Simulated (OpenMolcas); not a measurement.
V³⁺: multiconfigurational calculation

V³⁺, among 6 point charges of −1 e at 2.12 Å, octahedron (Oh), whose field is part of the energies. Computed at this level: state-averaged SS-CASPT2, IPEA shift 0.25, imaginary shift 0.1 hartree, closed shells 3s 3p correlated, active space 2 electrons in the shell 3d, basis ANO-RCC-VDZP, DKH2 scalar Hamiltonian, spin-orbit coupling by RASSI with atomic mean-field integrals (OpenMolcas).

## The input
```
&GATEWAY
Coord
1

V 0.0 0.0 0.0
Basis=ANO-RCC-VDZP
Group=XYZ
NoMove
AngMom=0.0 0.0 0.0
AMFI
XField
3 Angstrom 0
2.120000 0.000000 0.000000 -1.000000
0.000000 2.120000 0.000000 -1.000000
0.000000 0.000000 2.120000 -1.000000
&SEWARD
&RASSCF
FileOrb=start.orb
Symmetry=1
Spin=3
nActEl=2 0 0
Inactive=3 6
Ras2=5 0
CIRoot=10 10 1
SDav=10
CIMx=300
Iter=120 100
PrWF=0.3
OrbListing=Nothing
MaxOrb=0
>>> COPY $Project.JobIph JOB001
&RASSCF
FileOrb=start.orb
Symmetry=1
Spin=1
nActEl=2 0 0
Inactive=3 6
Ras2=5 0
CIRoot=15 15 1
SDav=15
CIMx=300
Iter=120 100
PrWF=0.3
OrbListing=Nothing
MaxOrb=0
>>> COPY $Project.JobIph JOB002
&RASSI
NrOfJobIphs=2 10 15
1 2 3 4 5 6 7 8 9 10
1 2 3 4 5 6 7 8 9 10 11 12 13 14 15
IphNames
JOB001
JOB002
EJob
SpinOrbit
DIPRint=1.0
SOCoupling=1000.0
Subsets=2
Property=9
'ANGMOM' 1 'ANGMOM' 2 'ANGMOM' 3 'MLTPL  1' 1 'MLTPL  1' 2 'MLTPL  1' 3
'AMFI' 1 'AMFI' 2 'AMFI' 3
SOProperty=3
'ANGMOM' 1 'ANGMOM' 2 'ANGMOM' 3
>>> COPY JOB001 $Project.JobIph
&CASPT2
Multistate=10 1 2 3 4 5 6 7 8 9 10
NoMult
Frozen=2 3
IPEA=0.25
Imaginary=0.1
MaxIter=60
WThr=0.0 0.3 0.05
PrWF=0.5
NoMix
>>> COPY JOB002 $Project.JobIph
&CASPT2
Multistate=15 1 2 3 4 5 6 7 8 9 10 11 12 13 14 15
NoMult
Frozen=2 3
IPEA=0.25
Imaginary=0.1
MaxIter=60
WThr=0.0 0.3 0.05
PrWF=0.5
NoMix
```

The file start.orb holds starting orbitals from an earlier step. A driver script formed the levels outside the program, from RASSI's spin-orbit matrix and the CASPT2 energies (for multi-state variants, the effective Hamiltonian), averaged over the components of each term or state. The log and the time are those of the CASPT2 step.

Run as:
```bash
OMP_NUM_THREADS=1 MOLCAS_MEM=1689 MOLCAS_PROJECT=a pymolcas a.inp > a.log  # once for each step of the input, in one work folder
```

## Output (extracts)
```
--- CASPT2 ---
Orbital specifications:
      -----------------------

      Symmetry species                           1   2
                                                ag  au
      Frozen orbitals                            2   3
      Inactive orbitals                          1   3
      Active orbitals                            5   0
      Secondary orbitals                         7  13
      Deleted orbitals                           0   0
      Number of basis functions                 15  19
Type of calculation                        SS-CASPT2
      Fock operator                              state-specific
      IPEA shift                                 0.25
      Real shift                                 0.00
      Imaginary shift                            0.10
      The input orbitals will be transformed to quasi-canonical
Reference energy:        -950.8786118701
      E2 (Non-variational):      -0.2088701701
      Shift correction:          -0.0000789829
      E2 (Variational):          -0.2089491529
      Total energy:            -951.0875610231
      Residual norm:              0.0000002750
      Reference weight:           0.96280
      Contributions to the CASPT2 correlation energy
      Active & Virtual Only:         -0.0034652269
      One Inactive Excited:          -0.0708248407
      Two Inactive Excited:          -0.1345801025
Reference energy:        -950.8786118701
      E2 (Non-variational):      -0.2080164035
      Shift correction:          -0.0000771255
      E2 (Variational):          -0.2080935290
      Total energy:            -951.0867053991
      Residual norm:              0.0000002049
      Reference weight:           0.96318
      Contributions to the CASPT2 correlation energy
      Active & Virtual Only:         -0.0033716896
      One Inactive Excited:          -0.0703810965
      Two Inactive Excited:          -0.1342636174
::    CASPT2 Root  1     Total energy:   -951.08756102
::    CASPT2 Root  2     Total energy:   -951.08670540
::    CASPT2 Root  3     Total energy:   -951.08709083
::    CASPT2 Root  4     Total energy:   -951.07790840
::    CASPT2 Root  5     Total energy:   -951.07859344
::    CASPT2 Root  6     Total energy:   -951.07835951
::    CASPT2 Root  7     Total energy:   -951.06694430
::    CASPT2 Root  8     Total energy:   -951.01878007
::    CASPT2 Root  9     Total energy:   -951.01887595
::    CASPT2 Root 10     Total energy:   -951.01882947
--- CASPT2 ---
Orbital specifications:
      -----------------------

      Symmetry species                           1   2
                                                ag  au
      Frozen orbitals                            2   3
      Inactive orbitals                          1   3
      Active orbitals                            5   0
      Secondary orbitals                         7  13
      Deleted orbitals                           0   0
      Number of basis functions                 15  19
Type of calculation                        SS-CASPT2
      Fock operator                              state-specific
      IPEA shift                                 0.25
      Real shift                                 0.00
      Imaginary shift                            0.10
      The input orbitals will be transformed to quasi-canonical
Reference energy:        -950.8136749988
      E2 (Non-variational):      -0.2222747923
      Shift correction:          -0.0001079158
      E2 (Variational):          -0.2223827081
      Total energy:            -951.0360577069
      Residual norm:              0.0000002118
      Reference weight:           0.95811
      Contributions to the CASPT2 correlation energy
      Active & Virtual Only:         -0.0086741200
      One Inactive Excited:          -0.0714060452
      Two Inactive Excited:          -0.1421946270
Reference energy:        -950.8136749988
      E2 (Non-variational):      -0.2221248341
      Shift correction:          -0.0001077878
      E2 (Variational):          -0.2222326219
      Total energy:            -951.0359076207
      Residual norm:              0.0000001984
      Reference weight:           0.95818
      Contributions to the CASPT2 correlation energy
      Active & Virtual Only:         -0.0086610892
      One Inactive Excited:          -0.0713463876
      Two Inactive Excited:          -0.1421173573
::    CASPT2 Root  1     Total energy:   -951.03605771
::    CASPT2 Root  2     Total energy:   -951.03590762
::    CASPT2 Root  3     Total energy:   -951.03601397
::    CASPT2 Root  4     Total energy:   -951.03122762
::    CASPT2 Root  5     Total energy:   -951.03124719
::    CASPT2 Root  6     Total energy:   -950.99889690
::    CASPT2 Root  7     Total energy:   -950.99881152
::    CASPT2 Root  8     Total energy:   -950.99889363
::    CASPT2 Root  9     Total energy:   -950.99019789
::    CASPT2 Root 10     Total energy:   -950.99019977
::    CASPT2 Root 11     Total energy:   -950.98939584
::    CASPT2 Root 12     Total energy:   -950.99242303
::    CASPT2 Root 13     Total energy:   -950.99040846
::    CASPT2 Root 14     Total energy:   -950.99039947
::    CASPT2 Root 15     Total energy:   -950.87850462
```

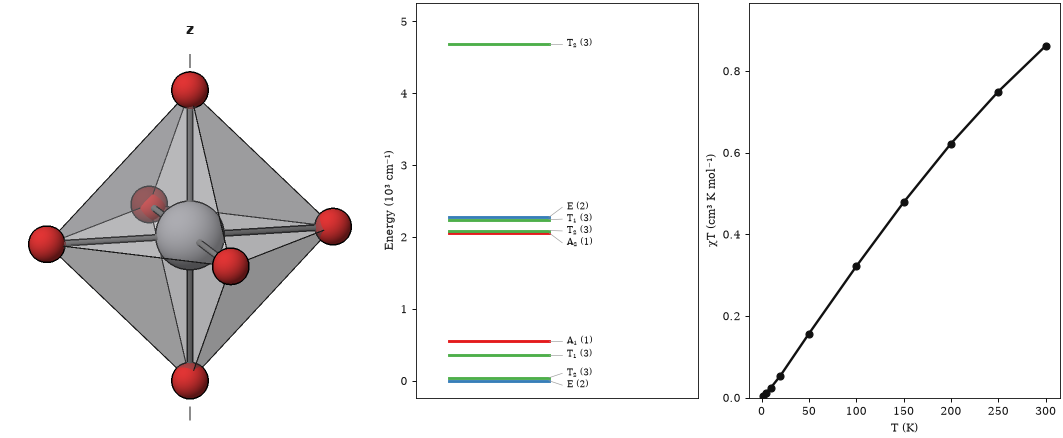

*V³⁺ (3d²) among 6 point charges of −1 e at 2.12 Å, arranged as: octahedron (Oh), with its levels and susceptibility. Labels give the representation in O, Td, D4 or D3 as the site allows (double group for half-integer spin) where it could be assigned and, in brackets, the degeneracy; spin-free states, where drawn, share the zero of the spin-orbit levels. Powder susceptibility by Van Vleck's formula.*

The ground level is E, doubly degenerate, 100 % from states of spin multiplicity 3. Its principal g values are all close to zero. The next level lies at 41 cm⁻¹ (T₂). χT is close to 0 cm³ K mol⁻¹ at 2 K and 0.861 at 300 K, an effective moment of 2.62 μB.

## Summary

- outcome: converged
- energy of the lowest spin-free term: −951.08712 hartree
- energy of the lowest spin-orbit level: −951.08816 hartree
- CASPT2 correlation energy: −0.2085 hartree
- largest spread among components of a term: 187.8 cm⁻¹
- lowest reference weight: 0.950
- hardware: 1 thread of Intel Xeon (Sapphire Rapids), 256 GiB of memory available, shared host
- wall time: 2 s

## Notes

The components of ³T1, which symmetry makes degenerate, are split by 188 cm⁻¹ in CASPT2, and those of 2 more by over 50 cm⁻¹. This is an artefact; the levels of such states rest on averages and are uncertain by about as much. To bear in mind: point charges lack covalency, field too small at true ligand charges.
